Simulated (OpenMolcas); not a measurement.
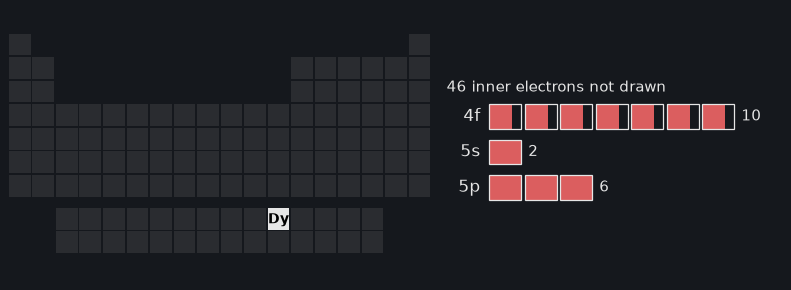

Left, the place of dysprosium in the periodic table; right, the outer shells of the leading configuration of the lowest level: a box for each of the 2l + 1 orbitals, shaded by the share of the shell that is filled, with the electron count at the right.

## Run report: Dy²⁺, multiconfigurational calculation (part 1 of 2)

System: Dy²⁺, among 7 point charges of −2 e at 2.49 Å, pentagonal bipyramid (D5h), axial distortion 1.18, whose field is part of the energies.
Method: state-averaged CASSCF, active space 10 electrons in the shell 4f, basis ANO-RCC-VDZP, DKH2 scalar Hamiltonian, spin-orbit coupling by RASSI with atomic mean-field integrals (OpenMolcas).

The input:
```
&GATEWAY
Coord
1

Dy 0.0 0.0 0.0
Basis=ANO-RCC-VDZP
Group=NoSym
NoMove
AngMom=0.0 0.0 0.0
AMFI
XField
7 Angstrom 0
2.490000 0.000000 0.000000 -2.000000
0.769452 2.368131 0.000000 -2.000000
-2.014452 1.463585 0.000000 -2.000000
-2.014452 -1.463585 0.000000 -2.000000
0.769452 -2.368131 0.000000 -2.000000
0.000000 0.000000 2.938200 -2.000000
0.000000 0.000000 -2.938200 -2.000000
&SEWARD
&RASSCF
FileOrb=start.orb
Symmetry=1
Spin=5
nActEl=10 0 0
Inactive=27
Ras2=7
CIRoot=35 35 1
SDav=35
CIMx=300
Iter=120 100
PrWF=0.3
OrbListing=Nothing
MaxOrb=0
>>> COPY $Project.JobIph JOB001
&RASSCF
FileOrb=start.orb
Symmetry=1
Spin=3
nActEl=10 0 0
Inactive=27
Ras2=7
CIRoot=162 162 1
SDav=210
CIMx=300
Iter=120 100
PrWF=0.3
OrbListing=Nothing
MaxOrb=0
CIOnly
>>> COPY $Project.JobIph JOB002
&RASSCF
FileOrb=start.orb
Symmetry=1
Spin=1
nActEl=10 0 0
Inactive=27
Ras2=7
CIRoot=162 162 1
SDav=196
CIMx=300
Iter=120 100
PrWF=0.3
OrbListing=Nothing
MaxOrb=0
CIOnly
>>> COPY $Project.JobIph JOB003
&RASSI
NrOfJobIphs=3 33 106 31
1 2 3 4 5 6 7 8 9 10 11 12 13 14 15 16 17 18 19 20 21 22 23 24 25 26 27
28 29 30 31 32 33
1 2 3 4 5 6 7 8 9 10 11 12 13 14 15 16 17 18 19 20 21 22 23 24 25 26 27
28 29 30 31 32 33 34 35 36 37 38 39 40 41 42 43 44 45 46 47 48 49 50 51
52 53 54 55 56 57 58 59 60 61 62 63 64 65 66 67 68 69 70 71 72 73 74 75
76 77 78 79 80 81 82 83 84 85 86 87 88 89 90 91 92 93 94 95 96 97 98 99
100 101 102 103 104 105 106
1 2 3 4 5 6 7 8 9 10 11 12 13 14 15 16 17 18 19 20 21 22 23 24 25 26 27
28 29 30 31
IphNames
JOB001
JOB002
JOB003
EJob
SpinOrbit
DIPRint=1.0
SOCoupling=1000.0
Subsets=2
Property=9
'ANGMOM' 1 'ANGMOM' 2 'ANGMOM' 3 'MLTPL  1' 1 'MLTPL  1' 2 'MLTPL  1' 3
'AMFI' 1 'AMFI' 2 'AMFI' 3
SOProperty=3
'ANGMOM' 1 'ANGMOM' 2 'ANGMOM' 3
```

The file start.orb holds starting orbitals from an earlier step. A driver script formed the levels outside the program, from RASSI's spin-orbit matrix and the active-space energies, averaged over the components of each term or state.

Hardware: 1 CPU thread, shared host.

Run as:
```bash
OMP_NUM_THREADS=1 MOLCAS_MEM=2252 MOLCAS_PROJECT=a pymolcas a.inp > a.log  # once for each step of the input, in one work folder
```

Log (extracts):
```
--- SEWARD ---
Basis set label: DY.ANO-RCC...7S6P4D2F1G.

      Electronic valence basis set:
      ------------------
      Associated Effective Charge  66.000000 au
      Associated Actual Charge     66.000000 au
      Nuclear Model: Point charge

      Shell  nPrim  nBasis  Cartesian Spherical Contaminant
         s      25       7        X
         p      22       6        X
         d      15       4                 X
         f      11       2                 X
         g       4       1                 X
                  Relativistic Douglas-Kroll-Hess integrals:
                    - DKH order of Hamiltonian: 2
                    - DKH order of Properties : 0
                  Atomic mean-field integrals
--- RASSCF ---
Wave function specifications:
      -----------------------------

      Number of closed shell electrons          54
      Number of electrons in active shells      10
      Max number of holes in RAS1 space          0
      Max nr of electrons in RAS3 space          0
      Number of inactive orbitals               27
      Number of active orbitals                  7
      Number of secondary orbitals              34
      Spin quantum number                      2.0
      State symmetry                             1
Orbital specifications:
      -----------------------

      Symmetry species                           1
                                                 a
      Frozen orbitals                            0
      Inactive orbitals                         27
      Active orbitals                            7
      RAS1 orbitals                              0
      RAS2 orbitals                              7
      RAS3 orbitals                              0
      Secondary orbitals                        34
      Deleted orbitals                           0
      Number of basis functions                 68
      Number of CSFs                            35
      Number of root(s) required                35
      Iter CI   SX   CI       RASSCF       Energy    max ROT     max BLB   max BLB  Level Ln srch  Step   QN
          iter iter root      energy       change     param      element    value   shift minimum  type update
 Nr of preliminary CI iterations:   1
      Total energies have been shifted. Add               -12000.00 au
        1   1   11    0  -151.37405559    0.00E+00  -2.70E-02   31  56 1 -1.17E-01*  0.50   0.00    SX    NO
        2   1    9    0  -151.38093384   -6.88E-03* -2.41E-02   28  53 1  1.03E-01*  0.32   0.00    SX    NO
        3   1   10    0  -151.38047960    4.54E-04* -2.44E-02   30  55 1 -1.05E-01*  0.50   0.00    SX    NO
        4   1   10    0  -151.38132921   -8.50E-04*  2.44E-02   34  59 1  1.02E-01*  0.32   0.00    SX    NO
        5   1   10    0  -151.38010950    1.22E-03*  8.34E-03   30  55 1 -1.07E-01*  0.50   0.49    LS   YES
        6   1   10    0  -151.39168731   -1.16E-02* -8.11E-03   30  55 1 -3.61E-02*  0.44   1.50    SX   YES
        7   1   10    0  -151.39194071   -2.53E-04* -7.47E-03   31  56 1  3.29E-02*  0.38   0.52    SX   YES
        8   1   10    0  -151.39206505   -1.24E-04*  7.05E-03   30  55 1 -3.12E-02*  0.43   0.51    SX   YES
        9   1   10    0  -151.39221631   -1.51E-04*  6.65E-03   31  56 1  2.91E-02*  0.38   0.52    SX   YES
       10   1   10    0  -151.39229422   -7.79E-05*  6.32E-03   31  56 1 -2.78E-02*  0.43   0.51    SX   YES
        ...
       68   1    9    0  -151.39303367    6.10E-08*  1.84E-03   31  56 1 -1.12E-02*  0.42   0.50    SX   YES
       69   1    8    0  -151.39315430   -1.21E-04*  5.26E-04   31  56 1  4.50E-03*  0.40   0.71    QN   YES
       70   1    5    0  -151.39317728   -2.30E-05*  1.72E-06   27  39 1 -7.53E-06   0.41   1.00    QN   YES
       71   1    4    0  -151.39317728   -7.64E-11  -9.31E-07   27  39 1 -1.34E-06   0.41   2.50    QN   YES
      Convergence after 71 iterations
       72   1    4    0  -151.39317728   -3.09E-11  -9.31E-07   28  43 1 -6.00E-07   0.41   2.50    QN   YES
      Natural orbitals and occupation numbers for root  1
      sym 1:   1.163858   1.690886   1.245355   1.799802   1.690886   1.163858   1.245355
      Natural orbitals and occupation numbers for root  2
      sym 1:   1.205632   1.594935   1.794368   1.591591   1.034931   1.408409   1.370134
      Natural orbitals and occupation numbers for root  3
      sym 1:   1.370134   1.594935   1.034931   1.591592   1.794368   1.408408   1.205632
::    RASSCF root number  1 Total energy: -12151.47019383
::    RASSCF root number  2 Total energy: -12151.46995898
::    RASSCF root number  3 Total energy: -12151.46995898
::    RASSCF root number  4 Total energy: -12151.46929271
::    RASSCF root number  5 Total energy: -12151.46929271
::    RASSCF root number  6 Total energy: -12151.46832149
::    RASSCF root number  7 Total energy: -12151.46832149
::    RASSCF root number  8 Total energy: -12151.46726162
::    RASSCF root number  9 Total energy: -12151.46726162
::    RASSCF root number 10 Total energy: -12151.46637732
::    RASSCF root number 11 Total energy: -12151.46637520
::    RASSCF root number 12 Total energy: -12151.46592508
::    RASSCF root number 13 Total energy: -12151.46592508
::    RASSCF root number 14 Total energy: -12151.39740232
::    RASSCF root number 15 Total energy: -12151.39740232
::    RASSCF root number 16 Total energy: -12151.39359438
::    RASSCF root number 17 Total energy: -12151.39354059
::    RASSCF root number 18 Total energy: -12151.39354059
::    RASSCF root number 19 Total energy: -12151.39157737
::    RASSCF root number 20 Total energy: -12151.39157736
::    RASSCF root number 21 Total energy: -12151.39081136
::    RASSCF root number 22 Total energy: -12151.35097080
::    RASSCF root number 23 Total energy: -12151.35097079
::    RASSCF root number 24 Total energy: -12151.35024479
::    RASSCF root number 25 Total energy: -12151.35024479
::    RASSCF root number 26 Total energy: -12151.35009669
::    RASSCF root number 27 Total energy: -12151.35009669
::    RASSCF root number 28 Total energy: -12151.34970034
::    RASSCF root number 29 Total energy: -12151.34970034
::    RASSCF root number 30 Total energy: -12151.34950595
--- RASSCF ---
Wave function specifications:
      -----------------------------

      Number of closed shell electrons          54
      Number of electrons in active shells      10
      Max number of holes in RAS1 space          0
      Max nr of electrons in RAS3 space          0
      Number of inactive orbitals               27
      Number of active orbitals                  7
      Number of secondary orbitals              34
      Spin quantum number                      1.0
      State symmetry                             1
Orbital specifications:
      -----------------------

      Symmetry species                           1
                                                 a
      Frozen orbitals                            0
      Inactive orbitals                         27
      Active orbitals                            7
      RAS1 orbitals                              0
      RAS2 orbitals                              7
      RAS3 orbitals                              0
      Secondary orbitals                        34
      Deleted orbitals                           0
      Number of basis functions                 68
      Number of CSFs                           210
      Number of root(s) required               162
      Iter CI   SX   CI       RASSCF       Energy    max ROT     max BLB   max BLB  Level Ln srch  Step   QN
          iter iter root      energy       change     param      element    value   shift minimum  type update
 Nr of preliminary CI iterations:   1
        1   1    0    0-12151.29217385    0.00E+00   0.00E+00   31  56 1 -9.00E-03*  0.00   0.00    SX    NO
      Natural orbitals and occupation numbers for root  1
      sym 1:   1.383669   1.486438   1.430402   1.398810   1.430572   1.486438   1.383669
      Natural orbitals and occupation numbers for root  2
      sym 1:   1.383669   1.486438   1.430572   1.398810   1.430402   1.486438   1.383669
      Natural orbitals and occupation numbers for root  3
      sym 1:   1.386668   1.462449   1.387294   1.527166   1.462450   1.387305   1.386668
::    RASSCF root number  1 Total energy: -12151.37991856
::    RASSCF root number  2 Total energy: -12151.37991856
::    RASSCF root number  3 Total energy: -12151.37957684
::    RASSCF root number  4 Total energy: -12151.37957684
::    RASSCF root number  5 Total energy: -12151.37941408
::    RASSCF root number  6 Total energy: -12151.37940885
::    RASSCF root number  7 Total energy: -12151.37933462
::    RASSCF root number  8 Total energy: -12151.37933462
::    RASSCF root number  9 Total energy: -12151.37930028
::    RASSCF root number 10 Total energy: -12151.37930028
::    RASSCF root number 11 Total energy: -12151.37928607
::    RASSCF root number 12 Total energy: -12151.37928607
::    RASSCF root number 13 Total energy: -12151.37928148
::    RASSCF root number 14 Total energy: -12151.37928148
::    RASSCF root number 15 Total energy: -12151.37928062
::    RASSCF root number 16 Total energy: -12151.35692187
::    RASSCF root number 17 Total energy: -12151.35680265
::    RASSCF root number 18 Total energy: -12151.35680265
::    RASSCF root number 19 Total energy: -12151.35630069
::    RASSCF root number 20 Total energy: -12151.35630069
::    RASSCF root number 21 Total energy: -12151.35514600
::    RASSCF root number 22 Total energy: -12151.35514600
::    RASSCF root number 23 Total energy: -12151.35347546
::    RASSCF root number 24 Total energy: -12151.35347546
::    RASSCF root number 25 Total energy: -12151.35233958
::    RASSCF root number 26 Total energy: -12151.35233714
::    RASSCF root number 27 Total energy: -12151.34702392
::    RASSCF root number 28 Total energy: -12151.34702392
::    RASSCF root number 29 Total energy: -12151.34646129
::    RASSCF root number 30 Total energy: -12151.34632149
--- RASSCF ---
Wave function specifications:
      -----------------------------

      Number of closed shell electrons          54
      Number of electrons in active shells      10
      Max number of holes in RAS1 space          0
      Max nr of electrons in RAS3 space          0
      Number of inactive orbitals               27
      Number of active orbitals                  7
      Number of secondary orbitals              34
      Spin quantum number                      0.0
      State symmetry                             1
Orbital specifications:
      -----------------------

      Symmetry species                           1
                                                 a
      Frozen orbitals                            0
      Inactive orbitals                         27
      Active orbitals                            7
      RAS1 orbitals                              0
      RAS2 orbitals                              7
      RAS3 orbitals                              0
      Secondary orbitals                        34
      Deleted orbitals                           0
      Number of basis functions                 68
      Number of CSFs                           196
      Number of root(s) required               162
      Iter CI   SX   CI       RASSCF       Energy    max ROT     max BLB   max BLB  Level Ln srch  Step   QN
          iter iter root      energy       change     param      element    value   shift minimum  type update
 Nr of preliminary CI iterations:   1
        1   1    0    0-12151.21716208    0.00E+00   0.00E+00   31  56 1 -1.49E-02*  0.00   0.00    SX    NO
      Natural orbitals and occupation numbers for root  1
      sym 1:   1.210069   1.507834   1.354407   1.855568   1.507834   1.354406   1.209880
      Natural orbitals and occupation numbers for root  2
      sym 1:   1.209880   1.507834   1.354407   1.855568   1.507834   1.354406   1.210069
      Natural orbitals and occupation numbers for root  3
      sym 1:   1.334483   1.802262   1.302911   1.120693   1.334478   1.802262   1.302911
::    RASSCF root number  1 Total energy: -12151.32858065
::    RASSCF root number  2 Total energy: -12151.32858065
::    RASSCF root number  3 Total energy: -12151.32747085
::    RASSCF root number  4 Total energy: -12151.32747085
::    RASSCF root number  5 Total energy: -12151.32640324
::    RASSCF root number  6 Total energy: -12151.32640324
::    RASSCF root number  7 Total energy: -12151.32540230
::    RASSCF root number  8 Total energy: -12151.32540159
::    RASSCF root number  9 Total energy: -12151.32452403
::    RASSCF root number 10 Total energy: -12151.32452403
::    RASSCF root number 11 Total energy: -12151.32382094
::    RASSCF root number 12 Total energy: -12151.32382094
::    RASSCF root number 13 Total energy: -12151.32331950
::    RASSCF root number 14 Total energy: -12151.32331950
::    RASSCF root number 15 Total energy: -12151.32302324
::    RASSCF root number 16 Total energy: -12151.32302324
::    RASSCF root number 17 Total energy: -12151.32292575
::    RASSCF root number 18 Total energy: -12151.30962041
::    RASSCF root number 19 Total energy: -12151.30962041
::    RASSCF root number 20 Total energy: -12151.30874868
::    RASSCF root number 21 Total energy: -12151.30852415
::    RASSCF root number 22 Total energy: -12151.30852415
::    RASSCF root number 23 Total energy: -12151.30015260
::    RASSCF root number 24 Total energy: -12151.29937674
::    RASSCF root number 25 Total energy: -12151.29937674
::    RASSCF root number 26 Total energy: -12151.29717304
::    RASSCF root number 27 Total energy: -12151.29717304
::    RASSCF root number 28 Total energy: -12151.29475588
::    RASSCF root number 29 Total energy: -12151.29475588
::    RASSCF root number 30 Total energy: -12151.29349822
```

(Continued in part 2.) Outcome of the run: converged.

Cost: the OpenMolcas run behind this needed 99 s on one thread (processor not recorded).
